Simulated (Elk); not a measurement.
# Bands of SrMn2P2 in the lowest magnetic state tried

Wanted: the exchange-split electronic structure of SrMn2P2.

Calculated with Elk 11.2.3 (patched build); PBE; all-electron APW+lo, Dirac cores, scalar-relativistic bands.

### 1. Starting point

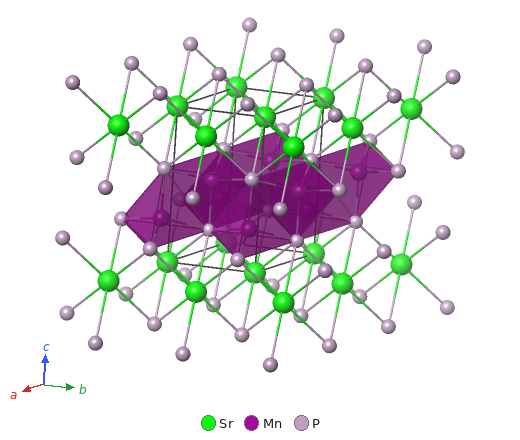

The starting structure, seen from a free direction (strontium green, manganese purple, phosphorus pink). 2×2×1 cells are drawn. Some periodic images of atoms are drawn too.

The cell comes from a database of computed structures and need not be the stable phase.

### 2. Ground-state run

Bands and densities of states are read from a converged potential, so the magnetic state comes first.

This is the lowest of the starts that converged (antiferro +-).

The last three numbers of an atom's line are a seed field in its sphere. It points against the wanted moment and shrinks by the factor reducebf each loop.

File elk.in:

```
tasks
  0

xctype
  20

reducebf
  0.5

epsengy
  1e-05

maxscl
  100

rgkmax
  7.0

nempty
  12

swidth
  0.003

lmaxi
  3

spinpol
  .true.

sppath
  './'

avec
  7.27870795991 0.00000000000 0.00000000000
  -3.63935397995 6.30354600004 0.00000000000
  0.00000000000 0.00000000000 13.46571026337

atoms
  3
  'Sr.in'
  1
  0.0000000000 0.0000000000 0.0000000000   0.000000 0.000000 0.000000
  'Mn.in'
  2
  0.6666666700 0.3333333300 0.3877740000   0.000000 0.000000 -0.175000
  0.3333333300 0.6666666700 0.6122260000   0.000000 0.000000 0.175000
  'P.in'
  2
  0.6666666700 0.3333333300 0.7059410000   0.000000 0.000000 0.000000
  0.3333333300 0.6666666700 0.2940590000   0.000000 0.000000 0.000000

ngridk
  8 8 4
```

Command:

```console
OMP_NUM_THREADS=2 elk
```

Numbers of over 12 decimals in the logs are rounded to 6 here.

What it wrote:

```text
Warning(gndstate): core states of species 3 leak from the muffin-tin :   0.8808549575E-03

--- INFO.OUT ---
┌─────────────────────────┐
│ Elk code version 11.2.3 │
└─────────────────────────┘

All units are atomic (Hartree, Bohr, etc.)

┌─────────────────────────────────────────────────┐
│ Ground-state run starting from atomic densities │
└─────────────────────────────────────────────────┘

Lattice vectors :
   7.278707960       0.000000000       0.000000000
  -3.639353980       6.303546000       0.000000000
   0.000000000       0.000000000       13.46571026

Species : 1 (Sr)
 parameters loaded from : Sr.in
 name : strontium
 nuclear charge    :   -38.00000000
 electronic charge :    38.00000000
 atomic mass :    159721.4892
 muffin-tin radius :    2.600000000
 number of radial points in muffin-tin :   1193
 inner part over the whole radius :   0.9909106339E-02
 number on inner part of muffin-tin    :    847
 approximate nuclear radius :   0.8067967193E-04
 number of mesh points to nuclear radius :    415
 atomic positions (lattice), magnetic fields (Cartesian) :
  1 :   0.00000000  0.00000000  0.00000000    0.00000000  0.00000000  0.00000000

Species : 2 (Mn)
 parameters loaded from : Mn.in
 name : manganese
 nuclear charge    :   -25.00000000
 electronic charge :    25.00000000
 atomic mass :    100145.9370
 muffin-tin radius :    2.209223289
 number of radial points in muffin-tin :    993
 inner part over the whole radius :   0.9885921301E-02
 number on inner part of muffin-tin    :    698
 approximate nuclear radius :   0.7074591925E-04
 number of mesh points to nuclear radius :    332
 atomic positions (lattice), magnetic fields (Cartesian) :
  1 :  -0.33333333  0.33333333  0.38777400    0.00000000  0.00000000 -0.17500000
  2 :   0.33333333 -0.33333333 -0.38777400    0.00000000  0.00000000  0.17500000

Species : 3 (P)
 parameters loaded from : P.in
 name : phosphorus
 nuclear charge    :   -15.00000000
 electronic charge :    15.00000000
 atomic mass :    56461.71230
 muffin-tin radius :    2.025121348
 number of radial points in muffin-tin :    793
 inner part over the whole radius :   0.9854957698E-02
 number on inner part of muffin-tin    :    552
 approximate nuclear radius :   0.6081821256E-04
 number of mesh points to nuclear radius :    250
 atomic positions (lattice), magnetic fields (Cartesian) :
  1 :  -0.33333333  0.33333333 -0.29405900    0.00000000  0.00000000  0.00000000
  2 :   0.33333333 -0.33333333  0.29405900    0.00000000  0.00000000  0.00000000

Total number of atoms per unit cell :    5
Total muffin-tin volume :    233.5312778
 ratio of muffin-tin to unit cell volume :   0.3779867435

Spin treatment :
 spin-polarised
 global magnetic field (Cartesian) :    0.000000000       0.000000000       0.000000000
 collinear magnetisation in z-direction

Number of Bravais lattice symmetries :   24
Number of crystal symmetries         :   12
Crystal has inversion symmetry
Real symmetric eigensolver will be used

k-point grid :      8     8     4
k-point offset :    0.000000000       0.000000000       0.000000000
k-point set is reduced with full crystal symmetry group
Total number of k-points :       35

Muffin-tin radius times maximum |G+k| :    7.000000000
 using average radius
Maximum |G+k| for APW functions       :    3.162072684
Maximum (1/2)|G+k|²                   :    4.999351829
Maximum |G| for potential and density :    12.00000000
Constant for pseudocharge density :    8
 order of it for each species :   15  15  15
 order of it for pair densities of each species (exact exchange by exxq0 0: 15) :   13  10   7
Radial integration step length :    1

G-vector grid sizes :     28    28    54
Number of G-vectors :    17979

Maximum angular momentum used for
 APW functions            :    8
 outer part of muffin-tin :    6
 inner part of muffin-tin :    3

Number of empty states         :     60
Total number of valence states :    172
Total number of core states    :     68

Third-order local-orbitals added for an l without core states : T
Total number of local-orbitals :     64

Exchange-correlation functional :     20     0     0
 Perdew-Burke-Ernzerhof, Phys. Rev. Lett. 77, 3865 (1996)
 gradient requirement :    1
 generalised gradient approximation (GGA)

Smearing type :    3
 Fermi-Dirac
Smearing width :   0.3000000000E-02
Effective electronic temperature (K) :    947.3250744

Mixing type :    3
 Broyden mixing, J. Phys. A: Math. Gen. 17, L317 (1984)

Kohn-Sham potential initialised from atomic data

┌──────────────────────────────┐
│ Self-consistent loop started │
└──────────────────────────────┘

┌─────────────────┐
│ Loop number : 1 │
└─────────────────┘

Energies :
 Fermi                       :     0.161213
 sum of occupied eigenvalues :     -3605.3794391086
 electron kinetic            :      6308.5606665519
 core electron kinetic       :      6006.1732692414
 Coulomb                     :     -12234.660164327
 Coulomb potential           :     -9566.5374090931
 nuclear-nuclear             :     -836.49162167541
 electron-nuclear            :     -13249.522574184
 Hartree                     :      1851.3540315328
 Madelung                    :     -7451.3914597802
 xc potential                :     -347.17352534893
 xc effective B-field        :    -0.225863
 external B-field            :      0.000000
 exchange                    :     -251.26569233371
 correlation                 :     -5.376121
 electron entropic           :    -0.30708258142363E-02
 total energy                :     -6182.7443822975
 (external B-field energy excluded from total)

Density of states at Fermi energy :    108.7018684
 (states/Hartree/unit cell)

Estimated indirect band gap :   0.2173045491E-02
 from k-point 10 to k-point 9
Estimated direct band gap   :   0.2028401114E-01
 at k-point 10

Charges :
 core                        :    68.00000000
 valence                     :    50.00000000
 interstitial                :    8.690718846
 muffin-tins (core leakage)
  species : 1 (Sr)
   atom 1                    :    35.91015275     (  0.2902403397E-04)
  species : 2 (Mn)
   atom 1                    :    23.66869088     ( -0.2199023044E-06)
   atom 2                    :    23.66869088     ( -0.2199023044E-06)
  species : 3 (P)
   atom 1                    :    13.03087332     (  0.8911063930E-03)
   atom 2                    :    13.03087332     (  0.8911063930E-03)
 total in muffin-tins        :    109.3092812
 total calculated charge     :    117.9979615
 total charge                :    118.0000000
 error                       :   0.2038525861E-02

Moments :
 interstitial                :   0.1812027208E-15
 muffin-tins
  species : 1 (Sr)
   atom 1                    :  -0.4371297560E-21
  species : 2 (Mn)
   atom 1                    :    2.398469440
   atom 2                    :   -2.398469440
  species : 3 (P)
   atom 1                    :   0.1725191204E-01
   atom 2                    :  -0.1725191204E-01
 total in muffin-tins        :  -0.8881784197E-15
 total moment                :  -0.7069756989E-15

[... earlier loops left out ...]

┌──────────────────┐
│ Loop number : 24 │
└──────────────────┘

Energies :
 Fermi                       :     0.279930
 sum of occupied eigenvalues :     -3593.5646422241
 electron kinetic            :      6308.4968771780
 core electron kinetic       :      6005.4276028660
 Coulomb                     :     -12233.492028244
 Coulomb potential           :     -9569.0033529955
 nuclear-nuclear             :     -836.49162167541
 electron-nuclear            :     -13244.603036446
 Hartree                     :      1847.6026298781
 Madelung                    :     -7448.9903517458
 xc potential                :     -332.77932877102
 xc effective B-field        :    -0.278837
 external B-field            :      0.000000
 exchange                    :     -251.09414463278
 correlation                 :     -5.375556
 electron entropic           :    -0.29562352153388E-02
 total energy                :     -6181.4678076936
 (external B-field energy excluded from total)

Density of states at Fermi energy :    103.1184195
 (states/Hartree/unit cell)

Estimated indirect band gap :   0.3471179876E-02
 from k-point 8 to k-point 9
Estimated direct band gap   :   0.1339181744E-01
 at k-point 3

Charges :
 core                        :    68.00000000
 valence                     :    50.00000000
 interstitial                :    9.016227173
 muffin-tins (core leakage)
  species : 1 (Sr)
   atom 1                    :    36.04640003     (  0.2855493873E-04)
  species : 2 (Mn)
   atom 1                    :    23.51699292     ( -0.2199034768E-06)
   atom 2                    :    23.51699292     ( -0.2199034768E-06)
  species : 3 (P)
   atom 1                    :    12.95169348     (  0.8808549575E-03)
   atom 2                    :    12.95169348     (  0.8808549575E-03)
 total in muffin-tins        :    108.9837728
 total calculated charge     :    117.9979966
 total charge                :    118.0000000
 error                       :   0.2003374774E-02

Moments :
 interstitial                :  -0.5978908158E-16
 muffin-tins
  species : 1 (Sr)
   atom 1                    :  -0.6378939799E-21
  species : 2 (Mn)
   atom 1                    :    2.658825910
   atom 2                    :   -2.658825910
  species : 3 (P)
   atom 1                    :   0.2793249841E-01
   atom 2                    :  -0.2793249841E-01
 total in muffin-tins        :  -0.4440892099E-15
 total moment                :  -0.5038782914E-15

┌──────────────────────────────┐
│ Self-consistent loop stopped │
└──────────────────────────────┘

Warning : core states of species 3 leak from the muffin-tin :   0.8808549575E-03

Wrote STATE.OUT
```

The job ended after 7.7 min (2 threads of Arm Neoverse V2, shared host; peak memory 0.29 GiB).

Spin moment in the muffin-tin sphere by atom:

| atom | spin moment in the muffin-tin sphere (μB) |
| --- | --- |
| Sr1 | 0.00 |
| Mn2 | 2.66 |
| Mn3 | -2.66 |
| P4 | 0.03 |
| P5 | -0.03 |

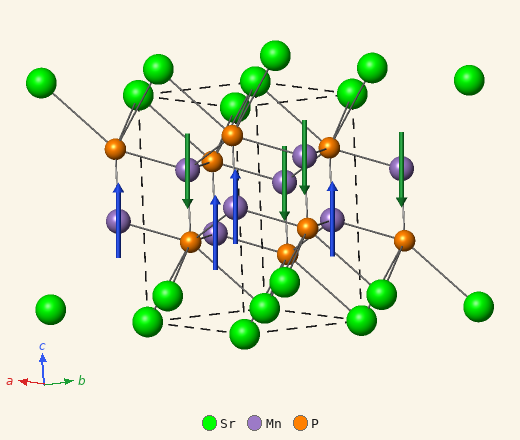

Spin moment in the muffin-tin sphere as arrows, the longest 2.66 μB. Up and down stand for the sign. Arrows give size and sign along the axis of quantisation, drawn up and down the page. The two directions have two colours. Bonds to atoms that aren't drawn are left out. 2×2×1 cells are drawn. Some periodic images of atoms are drawn too.

This step gave:

- density of states at the Fermi level: 3.790 states/eV/cell
- moment between the spheres: 0 μB
- magnetization: 0 μB
- final state: antiferromagnetic

### 3. Bands and density of states

The potential is kept. Point names follow a standard table for this cell's lattice and can differ from other conventions. The density of states is interpolated from the levels on the mesh (so its value at the Fermi level can differ from the smeared one of the ground-state run), and the bands are solved anew along a path of special points.

elk.in, as its differences from that of step 2:

```diff
@@ -1,3 +1,5 @@
 tasks
-  0
+  10
+  20
+  15
 
@@ -45,4 +47,4 @@
   2
-  0.6666666700 0.3333333300 0.3877740000   0.000000 0.000000 -0.175000
-  0.3333333300 0.6666666700 0.6122260000   0.000000 0.000000 0.175000
+  0.6666666700 0.3333333300 0.3877740000   0.000000 0.000000 -0.000175
+  0.3333333300 0.6666666700 0.6122260000   0.000000 0.000000 0.000175
   'P.in'
@@ -54 +56,15 @@
   8 8 4
+
+wplot
+  300 60 1
+  -0.35000 0.25000
+
+plot1d
+  7 84
+  0.00000000 0.00000000 0.00000000
+  0.50000000 0.00000000 0.00000000
+  0.33333333 0.33333333 0.00000000
+  0.00000000 0.00000000 0.00000000
+  0.00000000 0.00000000 0.50000000
+  0.50000000 0.00000000 0.50000000
+  0.33333333 0.33333333 0.50000000
```

Command:

```console
OMP_NUM_THREADS=2 elk
```

What it wrote:

```text
┌─────────────────────────────────┐
│ Elk code version 11.2.3 started │
└─────────────────────────────────┘

Info(readinput): the functional depends on the density's gradient
 muffin-tin radial points multiplied by    2.00000
 (not where nrmtscf is given)

┌───────────────────┐
│ Current task : 10 │
└───────────────────┘
Info(checkmt): changed muffin-tin radius of species 2 (Mn) from   2.4000 to   2.2092
Info(checkmt): changed muffin-tin radius of species 3 (P) from   2.2000 to   2.0251

Info(writedos):
 Total density of states written to TDOS.OUT

 Partial density of states written to PDOS_Sss_Aaaaa.OUT
 for all species and atoms

 Spin-quantisation axis :    0.000000000       0.000000000       1.000000000

 Eigenvalues of a random matrix symmetrised with the site
 symmetries in the Yₗₘ basis written to ELMIREP.OUT for all
 species and atoms. Degenerate eigenvalues correspond to
 irreducible representations of each site symmetry group

 Interstitial density of states written to IDOS.OUT

 Fermi energy is at zero in plots

 DOS units are states/Hartree/unit cell

┌───────────────────┐
│ Current task : 20 │
└───────────────────┘

Info(bandstr):
 Band structure plot written to BAND.OUT

 Fermi energy is at zero in plot

 Vertex location lines written to BANDLINES.OUT

┌───────────────────┐
│ Current task : 15 │
└───────────────────┘

Info(writelsj):
 muffin-tin L, S and J expectation values written to LSJ.OUT

┌──────────────────┐
│ Elk code stopped │
└──────────────────┘
```

The job ended after 2.3 min (2 threads; peak memory 0.42 GiB; 4.2 min of CPU time).

Electronic bands along the path, in eV, zero at the Fermi level; # counts the bands kept:

| point | up #10 | up #11 | up #12 | up #13 | down #10 | down #11 | down #12 | down #13 |
| --- | --- | --- | --- | --- | --- | --- | --- | --- |
| Γ | 0.36 | 0.36 | 1.47 | 1.72 | 0.36 | 0.36 | 1.47 | 1.72 |
| M | -0.95 | -0.93 | -0.21 | 0.64 | -0.95 | -0.93 | -0.21 | 0.64 |
| K | -1.31 | -0.98 | 0.09 | 0.34 | -1.31 | -0.98 | 0.09 | 0.34 |
| Γ | 0.36 | 0.36 | 1.47 | 1.72 | 0.36 | 0.36 | 1.47 | 1.72 |
| A | 0.26 | 0.26 | 0.84 | 1.72 | 0.26 | 0.26 | 0.84 | 1.72 |
| L | -1.12 | -0.86 | 0.41 | 0.50 | -1.12 | -0.86 | 0.41 | 0.50 |
| H | -1.34 | -1.05 | 0.01 | 0.70 | -1.34 | -1.05 | 0.01 | 0.70 |

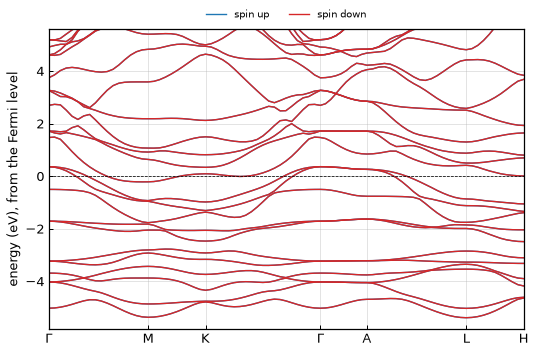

Electronic bands along the path; the two colours are the two spins.

The density of states has structure finer than the step of the table below, so its rows give means over 1 eV, whole bins alone (the curve runs from -9.52 to 6.75 eV). Peaks (eV: height): up = down -4.8: 4.40, -3.6: 4.59, -3.3: 5.18, -2.0: 5.71; Sr1 p up = Sr1 p down -4.8: 0.0416, -3.6: 0.055, -3.3: 0.0477, 4.3: 0.0376; Mn2 d up -3.6: 1.40, -3.3: 1.22, -2.0: 2.90, -0.8: 1.58; Mn2 d down 0.1: 1.55, 0.6: 1.30, 1.0: 2.04, 1.4: 1.57; P4 p up -4.8: 0.498, -3.6: 0.543, -3.3: 0.834, -2.9: 0.659.

Density of states against energy, zero at the Fermi level; means over each step; values in states/eV/cell:

| energy (eV) | up = down | Sr1 p up = Sr1 p down | Mn2 d up | Mn2 d down | P4 p up | P4 p down |
| --- | --- | --- | --- | --- | --- | --- |
| -6 | 0 | 0 | 0 | 0 | 0 | 0 |
| -5 | 1.79 | 0.0138 | 0.216 | 0.0617 | 0.173 | 0.232 |
| -4 | 2.03 | 0.0175 | 0.605 | 0.0934 | 0.206 | 0.260 |
| -3 | 2.18 | 0.0183 | 0.529 | 0.177 | 0.355 | 0.196 |
| -2 | 2.37 | 0.0103 | 1.28 | 0.257 | 0.120 | 0.0432 |
| -1 | 2.06 | 0.00995 | 0.955 | 0.352 | 0.0301 | 0.0918 |
| 0 | 1.42 | 0.00450 | 0.269 | 0.643 | 0.00877 | 0.0411 |
| 1 | 2.49 | 0.00875 | 0.237 | 1.35 | 0.0371 | 0.0735 |
| 2 | 1.38 | 0.00534 | 0.161 | 0.649 | 0.0616 | 0.0595 |
| 3 | 0.936 | 0.00561 | 0.0633 | 0.271 | 0.0606 | 0.0359 |
| 4 | 1.20 | 0.0187 | 0.0801 | 0.186 | 0.0553 | 0.0553 |
| 5 | 1.09 | 0.0105 | 0.0457 | 0.0870 | 0.0262 | 0.0266 |
| 6 | 2.10 | 0.0209 | 0.0843 | 0.179 | 0.0467 | 0.0505 |

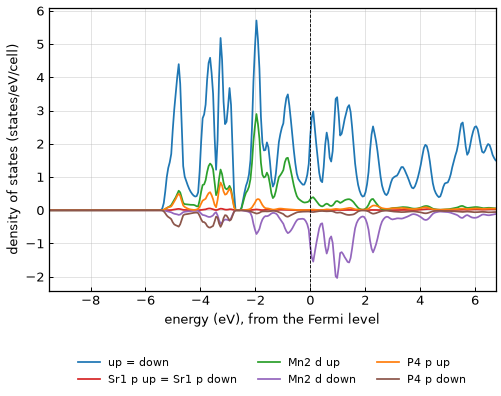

Density of states against energy. Down spins are drawn negative.

### 4. What came out

| Quantity | Value |
| --- | --- |
| state | antiferromagnetic |
| largest moment | 2.66 μB |

Right at the Fermi level (the table gives means over its steps) the density of states is 2.2 states/eV a cell for spin up and 2.2 for spin down. Within the window shown, the centres of the Mn2 d states of the two spins lie 2.4 eV apart, a rough measure of the splitting of the spins. The state is the lowest of the starts that converged. These are Kohn–Sham levels without spin–orbit coupling.

[Logs and program files are shortened in this print: banners, set-up blocks, solver, clock and traceback lines can be left out without a mark of their own.]

[Logs are printed without paths, hosts, clocks, repeated set-up lines and the standing remarks that a program may print on its own settings, such as how far it seeks lower states.]

[Hosts, paths, dates, database ids (printed as entryN), source tags and the programs' standing remarks are cut or masked in the printed files.]

[Where a cell is said to come from a database of computed structures, the database is the Materials Project.]
